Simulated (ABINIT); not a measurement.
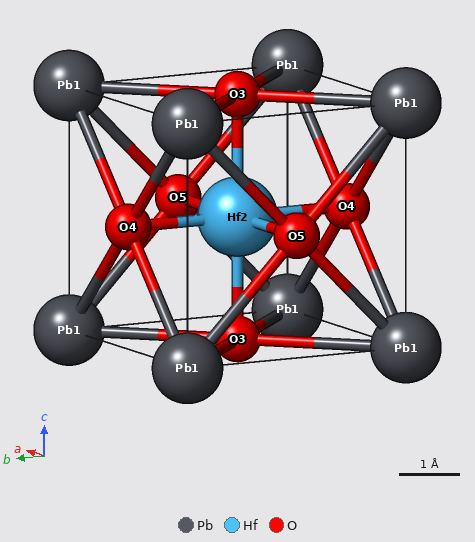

**Figure 1.** The structure as given in the input (ball-and-stick view of the cell of the calculation, seen at an oblique angle; atoms are numbered from 1 in the order of the input). An atom can appear more than once, as a periodic image.

## HfPbO3: effective mass calculation (part 1 of 3)

The run: effective mass calculation of HfPbO3 (Pm-3m, 5 atoms in the cell). Method and program: Kohn-Sham DFT of a periodic cell, LDA, PseudoDojo NC SR LDA v0.4.1 standard, no spin polarisation (ABINIT 10.8.3).

The structure derives from a Materials Project entry.

The input
```
# Datasets
ndtset 3

# Pseudopotentials
pp_dirpath "./"
pseudos "Pb.upf, Hf.upf, O.upf"

# Structure
acell 3*1.0 Angstrom
rprim
     4.1554810000     0.0000000000     0.0000000000
     0.0000000000     4.1554810000     0.0000000000
     0.0000000000     0.0000000000     4.1554810000
ntypat 3
znucl 82 72 8
natom 5
typat 1 2 3 3 3
xred
            0.0            0.0            0.0
            1/2            1/2            1/2
            1/2            1/2            0.0
            1/2            0.0            1/2
            0.0            1/2            1/2

# Plane-wave basis
ecut 35.0

# Exchange and correlation
ixc 7

# Bands and occupations
occopt 1

# SCF cycle
nstep 80
diemac 6.0

# Output
iomode 3
prteig 0
prtebands 0

# Dataset 1: ground state
kptopt1 1
ngkpt1 5 5 5
nshiftk1 1
shiftk1 0.0 0.0 0.0
nband1 22
tolvrs1 1.0e-14
prtden1 1
prtwf1 0

# Datasets 2 and 3: the band edges
kptopt2 0
nkpt2 2
kpt2
  0.4000000000 0.4000000000 0.4000000000
  0.4000000000 0.0 0.0
istwfk2 2*1
nband2 28
getden2 1
kptopt3 0
nkpt3 2
kpt3
  0.4000000000 0.4000000000 0.4000000000
  0.4000000000 0.0 0.0
istwfk3 2*1
nband3 28
getden3 1

# Dataset 2: bands at fixed density
iscf2 -2
nbdbuf2 2
tolwfr2 1.0e-20
nstep2 200

# Dataset 3: effective masses
iscf3 -3
getwfk3 2
rfelfd3 2
rfdir3 1 1 1
nqpt3 1
qpt3 0.0 0.0 0.0
tolwfr3 1.0e-20
nbdbuf3 2
nstep3 200
efmas3 1
efmas_bands3 22 22 23 23
efmas_calc_dirs3 1
efmas_n_dirs3 5
efmas_dirs3
  1 0 0
  0 1 0
  0 0 1
  1 1 0
  1 1 1
efmas_ntheta3 40
prtwf3 0
prtden3 0
prtpot3 0
```

Command:
```bash
abinit run.abi > log 2>&1
```

Output
```
.Version 10.8.3 of ABINIT
 DATASET    1 : space group Pm -3 m (#221); Bravais cP (primitive cubic)
================================================================================
 Values of the parameters that define the memory need for DATASET  1.
     intxc =       0    ionmov =       0      iscf =       7    lmnmax =       8
     lnmax =       8     mgfft =      45  mpssoang =       4    mqgrid =    3001
     natom =       5  nloc_mem =       1    nspden =       1   nspinor =       1
    nsppol =       1      nsym =      48    n1xccc =    2501    ntypat =       3
    occopt =       1   xclevel =       1
       mpw =        4812          nfft =       91125          nkpt =          10
================================================================================
================================================================================

 DATASET    2 : space group Pm -3 m (#221); Bravais cP (primitive cubic)
================================================================================
 Values of the parameters that define the memory need for DATASET  2.
     intxc =       0    ionmov =       0      iscf =      -2    lmnmax =       8
     lnmax =       8     mgfft =      45  mpssoang =       4    mqgrid =    3001
     natom =       5  nloc_mem =       1    nspden =       1   nspinor =       1
    nsppol =       1      nsym =      48    n1xccc =    2501    ntypat =       3
    occopt =       1   xclevel =       1
       mpw =        4801          nfft =       91125          nkpt =           2
================================================================================
================================================================================

 DATASET    3 : space group Pm -3 m (#221); Bravais cP (primitive cubic)
================================================================================
 Values of the parameters that define the memory need for DATASET  3 (RF).
     intxc =       0      iscf =      -3    lmnmax =      32     lnmax =       8
     mgfft =      45  mpssoang =       4    mqgrid =    3001     natom =       5
  nloc_mem =       1    nspden =       1   nspinor =       1    nsppol =       1
      nsym =      48    n1xccc =    2501    ntypat =       3    occopt =       1
   xclevel =       1
      nfft =       91125          nkpt =           2
================================================================================
================================================================================

--------------------------------------------------------------------------------
------------- Echo of variables that govern the present computation ------------
--------------------------------------------------------------------------------
 -outvars: echo values of preprocessed input variables --------
            acell      1.8897261259E+00  1.8897261259E+00  1.8897261259E+00 Bohr
              amu      2.07200000E+02  1.78490000E+02  1.59994000E+01
           diemac      6.00000000E+00
             ecut      3.50000000E+01 Hartree
           getden1          0
           getden2          1
           getden3          1
           getwfk1          0
           getwfk2          0
           getwfk3          2
             iscf1          7
             iscf2         -2
             iscf3         -3
              ixc           7
           jdtset        1    2    3
           kptopt1          1
           kptopt2          0
           kptopt3          0
         kptrlatt        5    0    0      0    5    0      0    0    5
          kptrlen1     3.92636051E+01
          kptrlen2     3.00000000E+01
          kptrlen3     3.00000000E+01
            natom           5
            nband1         22
            nband2         28
            nband3         28
           nbdbuf1          0
           nbdbuf2          2
           nbdbuf3          2
           ndtset           3
            ngfft          45      45      45
             nkpt1         10
             nkpt2          2
             nkpt3          2
             nqpt1          0
             nqpt2          0
             nqpt3          1
            nstep1         80
            nstep2        200
            nstep3        200
             nsym          48
           ntypat           3
        optdriver1          0
        optdriver2          0
        optdriver3          1
           prtden1          1
           prtden2          1
           prtden3          0
        prtebands           0
           prteig           0
            prtwf1          0
            prtwf2          1
            prtwf3          0
           rfelfd1          0
           rfelfd2          0
           rfelfd3          2
            rprim      4.1554810000E+00  0.0000000000E+00  0.0000000000E+00
                       0.0000000000E+00  4.1554810000E+00  0.0000000000E+00
                       0.0000000000E+00  0.0000000000E+00  4.1554810000E+00
           shiftk1     0.00000000E+00  0.00000000E+00  0.00000000E+00
           shiftk2     5.00000000E-01  5.00000000E-01  5.00000000E-01
           shiftk3     5.00000000E-01  5.00000000E-01  5.00000000E-01
          spgroup         221
           tolvrs1     1.00000000E-14
           tolvrs2     0.00000000E+00
           tolvrs3     0.00000000E+00
           tolwfr1     0.00000000E+00
           tolwfr2     1.00000000E-20
           tolwfr3     1.00000000E-20
            typat      1  2  3  3  3
           useylm1          0
           useylm2          0
           useylm3          1
           xangst      0.0000000000E+00  0.0000000000E+00  0.0000000000E+00
                       2.0777405000E+00  2.0777405000E+00  2.0777405000E+00
                       2.0777405000E+00  2.0777405000E+00  0.0000000000E+00
                       2.0777405000E+00  0.0000000000E+00  2.0777405000E+00
                       0.0000000000E+00  2.0777405000E+00  2.0777405000E+00
            xcart      0.0000000000E+00  0.0000000000E+00  0.0000000000E+00
                       3.9263605057E+00  3.9263605057E+00  3.9263605057E+00
                       3.9263605057E+00  3.9263605057E+00  0.0000000000E+00
                       3.9263605057E+00  0.0000000000E+00  3.9263605057E+00
                       0.0000000000E+00  3.9263605057E+00  3.9263605057E+00
             xred      0.0000000000E+00  0.0000000000E+00  0.0000000000E+00
                       5.0000000000E-01  5.0000000000E-01  5.0000000000E-01
                       5.0000000000E-01  5.0000000000E-01  0.0000000000E+00
                       5.0000000000E-01  0.0000000000E+00  5.0000000000E-01
                       0.0000000000E+00  5.0000000000E-01  5.0000000000E-01
            znucl       82.00000   72.00000    8.00000

================================================================================

 chkinp: Checking input parameters for consistency, jdtset=   1.

 chkinp: Checking input parameters for consistency, jdtset=   2.

 chkinp: Checking input parameters for consistency, jdtset=   3.

================================================================================
== DATASET  1 ==================================================================

--- !DatasetInfo
iteration_state: {dtset: 1, }
dimensions: {natom: 5, nkpt: 10, mband: 22, nsppol: 1, nspinor: 1, nspden: 1, mpw: 4812, }
cutoff_energies: {ecut:  35.0, pawecutdg:  -1.0, }
electrons: {nelect:   4.40000000E+01, charge:   0.00000000E+00, occopt:   1.00000000E+00, tsmear:   1.00000000E-02, }
meta: {optdriver: 0, ionmov: 0, optcell: 0, iscf: 7, paral_kgb: 0, }
...

 Exchange-correlation functional for the present dataset will be:
  LDA: Perdew-Wang 92 LSD fit to Ceperley-Alder data - ixc=7
  J.P.Perdew and Y.Wang, PRB 45, 13244 (1992)

 Real(R)+Recip(G) space primitive vectors, cartesian coordinates (Bohr,Bohr^-1):
 R(1)=  7.8527210  0.0000000  0.0000000  G(1)=  0.1273444  0.0000000  0.0000000
 R(2)=  0.0000000  7.8527210  0.0000000  G(2)=  0.0000000  0.1273444  0.0000000
 R(3)=  0.0000000  0.0000000  7.8527210  G(3)=  0.0000000  0.0000000  0.1273444
 Unit cell volume ucvol=  4.8423983E+02 bohr^3
 Angles (23,13,12)=  9.00000000E+01  9.00000000E+01  9.00000000E+01 degrees

 getcut: wavevector=  0.0000  0.0000  0.0000  ngfft=  45  45  45
         ecut(hartree)=     35.000   => boxcut(ratio)=   2.10394

--- Pseudopotential description ------------------------------------------------
- pspini: atom type   1  psp file is ./Pb.upf
  82.00000  14.00000  180309                  znucl, zion, pspdat
12 -1012 2 -1 1638                            pspcod,pspxc,lmax,lloc,mmax
     nproj     2     2     2     0

- pspini: atom type   2  psp file is ./Hf.upf
  72.00000  12.00000  180309                  znucl, zion, pspdat
12 -1012 3 -1 1618                            pspcod,pspxc,lmax,lloc,mmax
     nproj     2     2     2     2

- pspini: atom type   3  psp file is ./O.upf
   8.00000   6.00000  201201                  znucl, zion, pspdat
12 -1012 2 -1 926                             pspcod,pspxc,lmax,lloc,mmax
     nproj     2     2     1     0

   3.73588695E+03                                ecore*ucvol(ha*bohr**3)
--------------------------------------------------------------------------------

================================================================================

--- !BeginCycle
iteration_state: {dtset: 1, }
solver: {iscf: 7, nstep: 80, nline: 4, wfoptalg: 0, }
tolerances: {tolvrs: 1.00E-14, }
...

     iter   Etot(hartree)      deltaE(h)  residm     vres2
 ETOT  1  -175.34350960919    -1.753E+02 2.612E-01 4.296E+02
 ETOT  2  -176.43508897387    -1.092E+00 3.806E-02 9.742E+01
 ETOT  3  -176.44404461533    -8.956E-03 2.511E-03 8.363E+01
 ETOT  4  -176.36109996339     8.294E-02 2.371E-03 4.131E+02
 ETOT  5  -176.46536159444    -1.043E-01 1.262E-03 4.462E+00
 ETOT  6  -176.46668482915    -1.323E-03 3.276E-05 2.918E-01
 ETOT  7  -176.46675079017    -6.596E-05 3.222E-06 3.001E-02
 ETOT  8  -176.46675372142    -2.931E-06 2.767E-07 6.012E-03
 ETOT  9  -176.46675499652    -1.275E-06 5.404E-08 1.057E-03
 ETOT 10  -176.46675507570    -7.918E-08 1.340E-08 1.830E-04
 ETOT 11  -176.46675511309    -3.738E-08 1.608E-09 7.768E-06
 ETOT 12  -176.46675511550    -2.415E-09 3.389E-10 1.301E-07
 ETOT 13  -176.46675511557    -6.796E-11 2.302E-11 6.078E-10
 ETOT 14  -176.46675511557    -6.622E-12 7.796E-12 2.319E-10
 ETOT 15  -176.46675511557     7.361E-12 5.103E-13 4.090E-11
 ETOT 16  -176.46675511557    -6.111E-12 1.604E-13 1.591E-12
 ETOT 17  -176.46675511558    -1.648E-12 1.230E-14 1.431E-14
 ETOT 18  -176.46675511557     6.651E-12 4.205E-15 6.218E-15

 At SCF step   18       vres2   =  6.22E-15 < tolvrs=  1.00E-14 =>converged.

 Cartesian components of stress tensor (hartree/bohr^3)
  sigma(1 1)=  4.24098762E-04  sigma(3 2)=  0.00000000E+00
  sigma(2 2)=  4.24098762E-04  sigma(3 1)=  0.00000000E+00
  sigma(3 3)=  4.24098762E-04  sigma(2 1)=  0.00000000E+00

--- !ResultsGS
iteration_state: {dtset: 1, }
comment   : Summary of ground state results
lattice_vectors:
- [  7.8527210,   0.0000000,   0.0000000, ]
- [  0.0000000,   7.8527210,   0.0000000, ]
- [  0.0000000,   0.0000000,   7.8527210, ]
lattice_lengths: [   7.85272,    7.85272,    7.85272, ]
lattice_angles: [ 90.000,  90.000,  90.000, ] # degrees, (23, 13, 12)
lattice_volume:   4.8423983E+02
convergence: {deltae:  6.651E-12, res2:  6.218E-15, residm:  4.205E-15, diffor: null, }
etotal    :  -1.76466755E+02
entropy   :   0.00000000E+00
fermie    :   1.63427175E-01
cartesian_stress_tensor: # hartree/bohr^3
- [  4.24098762E-04,   0.00000000E+00,   0.00000000E+00, ]
- [  0.00000000E+00,   4.24098762E-04,   0.00000000E+00, ]
- [  0.00000000E+00,   0.00000000E+00,   4.24098762E-04, ]
pressure_GPa:  -1.2477E+01
xred      :
- [  0.0000E+00,   0.0000E+00,   0.0000E+00, Pb]
- [  5.0000E-01,   5.0000E-01,   5.0000E-01, Hf]
- [  5.0000E-01,   5.0000E-01,   0.0000E+00,  O]
- [  5.0000E-01,   0.0000E+00,   5.0000E-01,  O]
- [  0.0000E+00,   5.0000E-01,   5.0000E-01,  O]
cartesian_forces: # hartree/bohr
- [ -0.00000000E+00,  -0.00000000E+00,  -0.00000000E+00, ]
- [ -0.00000000E+00,  -0.00000000E+00,  -0.00000000E+00, ]
- [ -0.00000000E+00,  -0.00000000E+00,  -0.00000000E+00, ]
- [ -0.00000000E+00,  -0.00000000E+00,  -0.00000000E+00, ]
- [ -0.00000000E+00,  -0.00000000E+00,  -0.00000000E+00, ]
force_length_stats: {min:   0.00000000E+00, max:   0.00000000E+00, mean:   0.00000000E+00, }
...

 Integrated electronic density in atomic spheres:
 ------------------------------------------------
 Atom  Sphere_radius  Integrated_density
    1        2.00000         10.04231552
    2        2.00000          8.34378904
    3        2.00000          6.17007332
    4        2.00000          6.17007332
    5        2.00000          6.17007332
================================================================================

 ----iterations are completed or convergence reached----

 Mean square residual over all n,k,spin=   26.258E-18; max=  42.054E-16
 reduced coordinates (array xred) for    5 atoms
       0.000000000000      0.000000000000      0.000000000000
       0.500000000000      0.500000000000      0.500000000000
       0.500000000000      0.500000000000      0.000000000000
       0.500000000000      0.000000000000      0.500000000000
       0.000000000000      0.500000000000      0.500000000000
 rms dE/dt=  0.0000E+00; max dE/dt=  0.0000E+00; dE/dt below (all hartree)
    1       0.000000000000      0.000000000000      0.000000000000
    2       0.000000000000      0.000000000000      0.000000000000
    3       0.000000000000      0.000000000000      0.000000000000
    4       0.000000000000      0.000000000000      0.000000000000
    5       0.000000000000      0.000000000000      0.000000000000

 cartesian coordinates (angstrom) at end:
    1      0.00000000000000     0.00000000000000     0.00000000000000
    2      2.07774050000000     2.07774050000000     2.07774050000000
    3      2.07774050000000     2.07774050000000     0.00000000000000
    4      2.07774050000000     0.00000000000000     2.07774050000000
    5      0.00000000000000     2.07774050000000     2.07774050000000

 cartesian forces (hartree/bohr) at end:
    1     -0.00000000000000    -0.00000000000000    -0.00000000000000
    2     -0.00000000000000    -0.00000000000000    -0.00000000000000
    3     -0.00000000000000    -0.00000000000000    -0.00000000000000
    4     -0.00000000000000    -0.00000000000000    -0.00000000000000
    5     -0.00000000000000    -0.00000000000000    -0.00000000000000
 frms,max,avg= 0.0000000E+00 0.0000000E+00   0.000E+00  0.000E+00  0.000E+00 h/b

 cartesian forces (eV/Angstrom) at end:
    1     -0.00000000000000    -0.00000000000000    -0.00000000000000
    2     -0.00000000000000    -0.00000000000000    -0.00000000000000
    3     -0.00000000000000    -0.00000000000000    -0.00000000000000
    4     -0.00000000000000    -0.00000000000000    -0.00000000000000
    5     -0.00000000000000    -0.00000000000000    -0.00000000000000
 frms,max,avg= 0.0000000E+00 0.0000000E+00   0.000E+00  0.000E+00  0.000E+00 e/A
 length scales=  1.889726125908  1.889726125908  1.889726125908 bohr
              =  1.000000000000  1.000000000000  1.000000000000 angstroms
 Fermi (or HOMO) energy (hartree) =   0.16343   Average Vxc (hartree)=  -0.43294
 Eigenvalues (hartree) for nkpt=  10  k points:
 kpt#   1, nband= 22, wtk=  0.00800, kpt=  0.0000  0.0000  0.0000 (reduced coord)
  -2.03158   -0.88436   -0.88436   -0.88436   -0.44723   -0.42287   -0.42287   -0.40265
  -0.40265   -0.40265   -0.39482   -0.39482   -0.06246    0.06871    0.06871    0.06871
   0.13232    0.13232    0.13232    0.15052    0.15052    0.15052
 prteigrs : prtvol=0 or 1, do not print more k-points.

--- !EnergyTerms
iteration_state     : {dtset: 1, }
comment             : Components of total free energy in Hartree
kinetic             :  8.19829557741421E+01
hartree             :  3.06314590868133E+01
xc                  : -4.62303694802523E+01
Ewald energy        : -1.27434682339648E+02
psp_core            :  7.71495187011576E+00
local_psp           : -1.03407072296450E+02
non_local_psp       : -1.97239977302891E+01
total_energy        : -1.76466755115569E+02
total_energy_eV     : -4.80190503302468E+03
band_energy         : -1.43246723264898E+01
...

 Cartesian components of stress tensor (hartree/bohr^3)
  sigma(1 1)=  4.24098762E-04  sigma(3 2)=  0.00000000E+00
  sigma(2 2)=  4.24098762E-04  sigma(3 1)=  0.00000000E+00
  sigma(3 3)=  4.24098762E-04  sigma(2 1)=  0.00000000E+00

-Cartesian components of stress tensor (GPa)         [Pressure= -1.2477E+01 GPa]
- sigma(1 1)=  1.24774164E+01  sigma(3 2)=  0.00000000E+00
- sigma(2 2)=  1.24774164E+01  sigma(3 1)=  0.00000000E+00
- sigma(3 3)=  1.24774164E+01  sigma(2 1)=  0.00000000E+00
```

A run of the ABINIT calculation behind this (5 atoms in its input) took 1.8 min of wall time on one thread of Arm Neoverse V2. The host was shared with other jobs, which can slow a run.
